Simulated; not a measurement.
**Run report: CH$_{6}$InNO, molecular dynamics (part 1 of 2)**

The run: molecular dynamics of CH$_{6}$InNO, SMILES N[CH](O)[InH2]. Method and program: RKS revPBE/def2-SVP.

The geometry comes from this level: PBE0-D4/def2-TZVP. Figures and captions count atoms from 1; the log counts them from 0 in places.

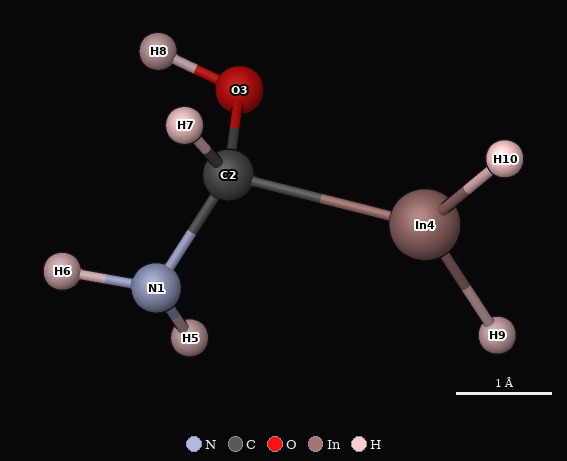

**Figure 1.** The input geometry (ball-and-stick view, seen at a tilt; atoms are numbered from 1 in the order of the input). Sticks mark near contacts. Bond lengths as drawn: C–H 1.10 Å, C–In 2.18 Å, C–N 1.43 Å, C–O 1.43 Å, H–In 1.73 Å, H–N 1.01 to 1.02 Å and H–O 0.96 Å.

The input
```yaml
crystal:
  periodic: [false, false, false]
  atoms:
    - {symbol: N, position_ang: [-1.029386, 0.874163, -0.480797]}
    - {symbol: C, position_ang: [0.283025, 0.403927, -0.164493]}
    - {symbol: O, position_ang: [0.961814, -0.297415, -1.212228]}
    - {symbol: In, position_ang: [0.180201, -1.052538, 1.459329]}
    - {symbol: H, position_ang: [-1.634407, 0.129023, -0.800598]}
    - {symbol: H, position_ang: [-1.037606, 1.615854, -1.174170]}
    - {symbol: H, position_ang: [0.877813, 1.271630, 0.140092]}
    - {symbol: H, position_ang: [1.192305, 0.322192, -1.914484]}
    - {symbol: H, position_ang: [-1.026149, -2.286071, 1.321290]}
    - {symbol: H, position_ang: [1.232390, -0.980767, 2.826047]}
basis:
  gaussian: {orbitals: def2-SVP}
hamiltonian: {xc: {name: revPBE}}
md: {timestep: 0.5 fs, n_steps: 20, ensemble: nvt_langevin, temperature: 500, initial_velocities: maxwell_boltzmann, friction: 0.01, seed: 814}
```

Run as:
```bash
dft run in.yaml --threads 4 --pin off --events-out ev --progress --plain --max-ram 10444MiB
```

The program's output
```
Functional definition: revPBE
  name "revPBE"
  cite "Zhang & Yang, Phys. Rev. Lett. 80, 890 (1998) doi:10.1103/PhysRevLett.80.890"
  cite "Perdew, Burke & Ernzerhof, Phys. Rev. Lett. 77, 3865 (1996) doi:10.1103/PhysRevLett.77.3865"
  parameter kappa = 1.245
  parameter beta = 0.06672455060314922
  exchange = pbe_x(kappa = kappa, mu = beta*pi^2/3)
  correlation = pbe_c(beta = beta)
1137 factors; their error is unknown
mean field evaluation 1: about -9830.5527 eV, gradient 6.7e1 eV
mean field evaluation 2: about -9765.7323 eV, gradient 1.5e2 eV
mean field evaluation 4: about -9840.2881 eV, gradient 1.1e1 eV
mean field evaluation 8: about -9840.5195 eV, gradient 2.0e-1 eV
mean field evaluation 16: about -9840.4767 eV, gradient 1.7e-4 eV
mean field -9840.47670251 eV, -361.6308487025 hartree, gradient 1.6e-5 eV, S^2 0.000000; 0 other end points of the search recorded, 0 dependent functions left out
the calculation of the forces begins
reference -9840.47676604 eV, -361.6308510372 hartree; 24, 24 occupied and 74, 74 virtual orbitals, 1137 factors
md step     0: t =     0.00 fs  T =   450.0 K  F+E_penalty+E_count = -9840.47670251 eV  E_kin = 0.581670 eV  (29 SCF iters)
these checks for a lower state are left out or cut short: starts, cluster_reference, orbital_swaps, neighbouring_geometries, increment
1137 factors; their error is unknown
mean field -9840.45052995 eV, -361.6298868789 hartree, gradient 1.5e-5 eV, S^2 0.000000; 0 other end points of the search recorded, 0 dependent functions left out
[... from here on the field's lines of each further geometry are left out, up to the last ...]
md step     1: t =     0.50 fs  T =   424.8 K  F+E_penalty+E_count = -9840.45052995 eV  E_kin = 0.549106 eV  (30 SCF iters)
md step     2: t =     1.00 fs  T =   371.4 K  F+E_penalty+E_count = -9840.41891755 eV  E_kin = 0.480115 eV  (31 SCF iters)
md step     3: t =     1.50 fs  T =   363.3 K  F+E_penalty+E_count = -9840.39354316 eV  E_kin = 0.469631 eV  (30 SCF iters)
md step     4: t =     2.00 fs  T =   374.2 K  F+E_penalty+E_count = -9840.38092950 eV  E_kin = 0.483723 eV  (30 SCF iters)
md step     5: t =     2.50 fs  T =   393.3 K  F+E_penalty+E_count = -9840.37871157 eV  E_kin = 0.508432 eV  (30 SCF iters)
md step     6: t =     3.00 fs  T =   398.0 K  F+E_penalty+E_count = -9840.37690970 eV  E_kin = 0.514429 eV  (30 SCF iters)
md step     7: t =     3.50 fs  T =   409.8 K  F+E_penalty+E_count = -9840.36739065 eV  E_kin = 0.529654 eV  (29 SCF iters)
md step     8: t =     4.00 fs  T =   398.8 K  F+E_penalty+E_count = -9840.34529040 eV  E_kin = 0.515511 eV  (29 SCF iters)
md step     9: t =     4.50 fs  T =   367.1 K  F+E_penalty+E_count = -9840.31213835 eV  E_kin = 0.474551 eV  (29 SCF iters)
md step    10: t =     5.00 fs  T =   332.1 K  F+E_penalty+E_count = -9840.27706133 eV  E_kin = 0.429279 eV  (30 SCF iters)
md step    11: t =     5.50 fs  T =   336.2 K  F+E_penalty+E_count = -9840.24575050 eV  E_kin = 0.434509 eV  (30 SCF iters)
md step    12: t =     6.00 fs  T =   351.3 K  F+E_penalty+E_count = -9840.21957180 eV  E_kin = 0.454064 eV  (29 SCF iters)
md step    13: t =     6.50 fs  T =   341.4 K  F+E_penalty+E_count = -9840.20156055 eV  E_kin = 0.441346 eV  (29 SCF iters)
md step    14: t =     7.00 fs  T =   334.9 K  F+E_penalty+E_count = -9840.19595715 eV  E_kin = 0.432841 eV  (30 SCF iters)
md step    15: t =     7.50 fs  T =   335.9 K  F+E_penalty+E_count = -9840.19743221 eV  E_kin = 0.434226 eV  (31 SCF iters)
md step    16: t =     8.00 fs  T =   338.7 K  F+E_penalty+E_count = -9840.19862792 eV  E_kin = 0.437851 eV  (31 SCF iters)
md step    17: t =     8.50 fs  T =   355.9 K  F+E_penalty+E_count = -9840.19421780 eV  E_kin = 0.460004 eV  (31 SCF iters)
md step    18: t =     9.00 fs  T =   334.2 K  F+E_penalty+E_count = -9840.18007691 eV  E_kin = 0.432038 eV  (30 SCF iters)
md step    19: t =     9.50 fs  T =   316.9 K  F+E_penalty+E_count = -9840.15700999 eV  E_kin = 0.409615 eV  (30 SCF iters)
the calculation of the forces begins
reference -9840.12964411 eV, -361.6180945416 hartree; 24, 24 occupied and 74, 74 virtual orbitals, 1137 factors
1137 factors; their error is unknown
mean field evaluation 192: about -9840.1727 eV, gradient 4.5e-2 eV
mean field -9840.12958252 eV, -361.6180922781 hartree, gradient 1.9e-5 eV, S^2 0.000000; 1 other end points of the search recorded, 0 dependent functions left out
the calculation of the forces begins
reference -9840.12964411 eV, -361.6180945416 hartree; 24, 24 occupied and 74, 74 virtual orbitals, 1137 factors
md step    20: t =    10.00 fs  T =   314.7 K  F+E_penalty+E_count = -9840.12958252 eV  E_kin = 0.406750 eV  (30 SCF iters)
```

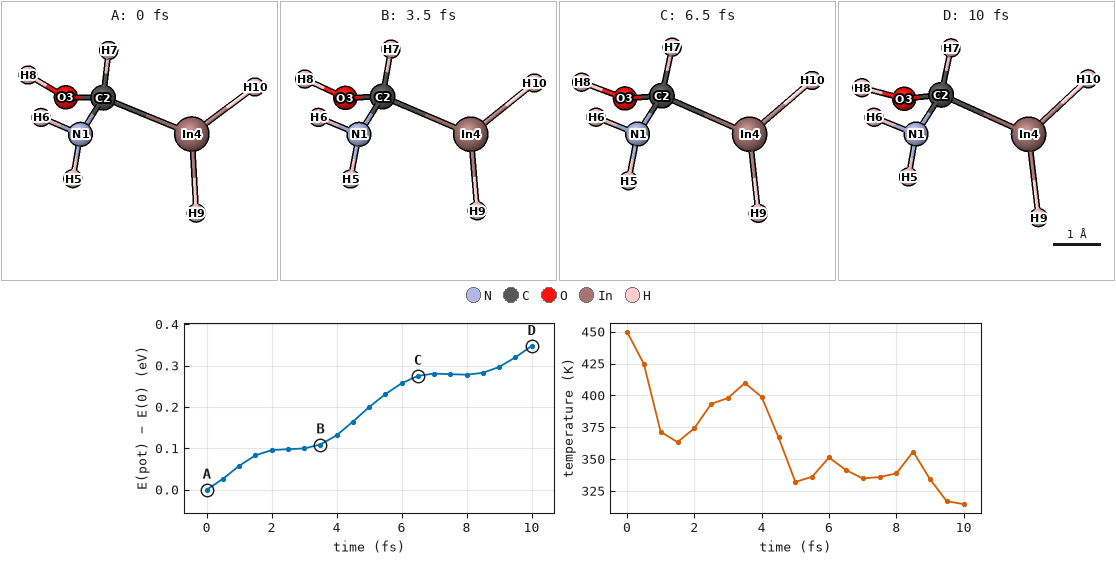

**Figure 2.** Frames of the molecular dynamics (ball-and-stick, seen at a tilt) above the curves, on which the letters mark them. The trajectory kept here has 21 frames over 10 fs. The temperature starts at 450 K, ranges from 315 to 450 K and averages 336 K over the second half. The potential energy ends 0.347 eV above its first value. After an unweighted best fit of the last frame on the first, the root-mean-square displacement is 0.16 Å.

```
Total energy: -9840.12964411 eV, -361.6180945416 hartree
Atom 0 at    -1.014867     0.818698    -0.496020 Å, force    -0.879792     2.637788     1.006583 eV/Å
Atom 1 at     0.293078     0.459431    -0.126280 Å, force    -0.655513    -0.433853     0.436636 eV/Å
Atom 2 at     0.849952    -0.249927    -1.177029 Å, force     2.181573    -1.692820    -0.524418 eV/Å
Atom 3 at     0.195690    -1.062240     1.455081 Å, force     0.159236    -0.569452     0.774432 eV/Å
Atom 4 at    -1.568850     0.058350    -0.811283 Å, force    -0.707985    -1.331331    -0.424180 eV/Å
Atom 5 at    -0.989726     1.499333    -1.263979 Å, force    -0.218955     0.335929    -0.162002 eV/Å
Atom 6 at     0.868681     1.325738     0.269196 Å, force     0.081428     0.209017    -0.372400 eV/Å
Atom 7 at     0.852664     0.264466    -1.995496 Å, force     0.016984     0.570927    -0.476465 eV/Å
Atom 8 at    -1.126080    -2.317662     1.461719 Å, force     0.448561     0.413469    -0.004811 eV/Å
Atom 9 at     1.521049    -0.998012     2.701573 Å, force    -0.425538    -0.139675    -0.253377 eV/Å
Dipole moment:    -0.084844     0.289721    -0.423115 e Å
```

Trajectory as extended XYZ (Å, eV, eV/Å), 21 frames, from step=0 to step=20
```
10
Properties=species:S:1:pos:R:3:forces:R:3 step=0 time_fs=0.0 energy=-9840.47670 temperature=450.0
N    -1.0294    0.8742   -0.4808   -0.1023   0.1648   0.7277
C     0.2830    0.4039   -0.1645   -0.0589  -0.0102  -0.3047
O     0.9618   -0.2974   -1.2122    0.1110  -0.9175   0.2008
In    0.1802   -1.0525    1.4593    0.0154  -0.0690   0.0967
H    -1.6344    0.1290   -0.8006   -0.4109  -0.4598  -0.2641
H    -1.0376    1.6159   -1.1742   -0.0472   0.4891  -0.4715
H     0.8778    1.2716    0.1401    0.3283   0.5172   0.2575
H     1.1923    0.3222   -1.9145    0.1882   0.5233  -0.5062
H    -1.0261   -2.2861    1.3213   -0.2250  -0.2399  -0.0200
H     1.2324   -0.9808    2.8260    0.2015   0.0020   0.2839
10
Properties=species:S:1:pos:R:3:forces:R:3 step=1 time_fs=0.5 energy=-9840.45053 temperature=424.8
N    -1.0285    0.8699   -0.4818    0.1193   0.7252   0.8134
C     0.2837    0.4076   -0.1623   -0.1612  -0.1754  -0.3373
O     0.9550   -0.2936   -1.2114    0.1282  -1.2356   0.4487
In    0.1808   -1.0529    1.4591    0.2174   0.0546   0.2083
H    -1.6294    0.1350   -0.7989   -0.6919  -0.8655  -0.4017
H    -1.0380    1.6123   -1.1779   -0.0417   0.4292  -0.3870
H     0.8766    1.2693    0.1470    0.3962   0.6473   0.2680
H     1.1783    0.3112   -1.9191    0.2574   0.7870  -0.7631
H    -1.0184   -2.2736    1.3308   -0.3466  -0.3642  -0.0300
H     1.2522   -0.9818    2.8257    0.1229  -0.0025   0.1808
10
Properties=species:S:1:pos:R:3:forces:R:3 step=2 time_fs=1.0 energy=-9840.41892 temperature=371.4
N    -1.0276    0.8657   -0.4830    0.2844   1.1980   0.8834
C     0.2844    0.4108   -0.1602   -0.2315  -0.2876  -0.3663
O     0.9486   -0.2902   -1.2104    0.1727  -1.4840   0.6323
In    0.1814   -1.0532    1.4588    0.4123   0.1680   0.3166
H    -1.6262    0.1394   -0.7981   -0.9098  -1.1942  -0.5068
H    -1.0385    1.6085   -1.1817   -0.0343   0.3796  -0.3131
H     0.8767    1.2679    0.1546    0.4259   0.7268   0.2617
H     1.1653    0.3010   -1.9250    0.2978   0.9804  -0.9501
H    -1.0118   -2.2623    1.3406   -0.4607  -0.4799  -0.0374
H     1.2720   -0.9827    2.8259    0.0432  -0.0071   0.0798
10
Properties=species:S:1:pos:R:3:forces:R:3 step=3 time_fs=1.5 energy=-9840.39354 temperature=363.3
N    -1.0264    0.8619   -0.4840    0.3147   1.5061   0.8803
C     0.2853    0.4139   -0.1582   -0.2886  -0.3723  -0.3854
O     0.9422   -0.2871   -1.2094    0.2602  -1.6293   0.6980
In    0.1820   -1.0536    1.4586    0.5865   0.2658   0.4112
H    -1.6256    0.1402   -0.7987   -0.9793  -1.3375  -0.5412
H    -1.0377    1.6052   -1.1860   -0.0330   0.3129  -0.2329
H     0.8782    1.2668    0.1627    0.4307   0.7757   0.2433
H     1.1531    0.2921   -1.9328    0.2989   1.0690  -1.0210
H    -1.0068   -2.2526    1.3506   -0.5599  -0.5790  -0.0421
H     1.2913   -0.9838    2.8256   -0.0303  -0.0114  -0.0102
10
Properties=species:S:1:pos:R:3:forces:R:3 step=4 time_fs=2.0 energy=-9840.38093 temperature=374.2
N    -1.0250    0.8583   -0.4851    0.1901   1.6346   0.8075
C     0.2865    0.4169   -0.1564   -0.3280  -0.4148  -0.3834
O     0.9357   -0.2842   -1.2079    0.4113  -1.6296   0.5775
In    0.1825   -1.0540    1.4583    0.7335   0.3394   0.4940
H    -1.6281    0.1382   -0.8013   -0.8919  -1.2969  -0.4969
H    -1.0369    1.6019   -1.1906   -0.0304   0.2472  -0.1552
H     0.8806    1.2668    0.1721    0.4033   0.7789   0.2050
H     1.1407    0.2859   -1.9433    0.2474   1.0105  -0.9142
H    -1.0038   -2.2451    1.3603   -0.6355  -0.6532  -0.0433
H     1.3106   -0.9852    2.8246   -0.0999  -0.0161  -0.0910
10
Properties=species:S:1:pos:R:3:forces:R:3 step=5 time_fs=2.5 energy=-9840.37871 temperature=393.3
N    -1.0236    0.8549   -0.4863   -0.0695   1.6025   0.6820
C     0.2877    0.4196   -0.1546   -0.3144  -0.3633  -0.3376
O     0.9289   -0.2816   -1.2058    0.6049  -1.5321   0.3220
In    0.1831   -1.0545    1.4580    0.8485   0.3814   0.5703
H    -1.6333    0.1334   -0.8056   -0.6683  -1.1000  -0.3847
H    -1.0361    1.5982   -1.1954   -0.0271   0.1905  -0.0876
H     0.8841    1.2695    0.1839    0.3092   0.6832   0.1233
H     1.1287    0.2818   -1.9549    0.1654   0.8557  -0.6808
H    -1.0031   -2.2399    1.3687   -0.6806  -0.6963  -0.0408
H     1.3297   -0.9867    2.8232   -0.1681  -0.0215  -0.1660
10
Properties=species:S:1:pos:R:3:forces:R:3 step=6 time_fs=3.0 energy=-9840.37691 temperature=398.0
N    -1.0222    0.8514   -0.4872   -0.4008   1.5010   0.5056
C     0.2888    0.4222   -0.1529   -0.2548  -0.2403  -0.2488
O     0.9223   -0.2792   -1.2032    0.8177  -1.3797  -0.0159
In    0.1836   -1.0551    1.4576    0.9377   0.4009   0.6373
H    -1.6402    0.1265   -0.8109   -0.3654  -0.8111  -0.2358
H    -1.0341    1.5945   -1.2007   -0.0304   0.1158  -0.0076
H     0.8885    1.2745    0.1978    0.1622   0.5085   0.0039
H     1.1168    0.2790   -1.9673    0.0697   0.6494  -0.3702
H    -1.0034   -2.2368    1.3766   -0.7048  -0.7181  -0.0367
H     1.3483   -0.9888    2.8214   -0.2310  -0.0264  -0.2318
```

The run behind this (10 atoms in its input) took 26 s (wall time) on 4 threads of AMD EPYC 7R13. The host was shared, and the program was a development build.
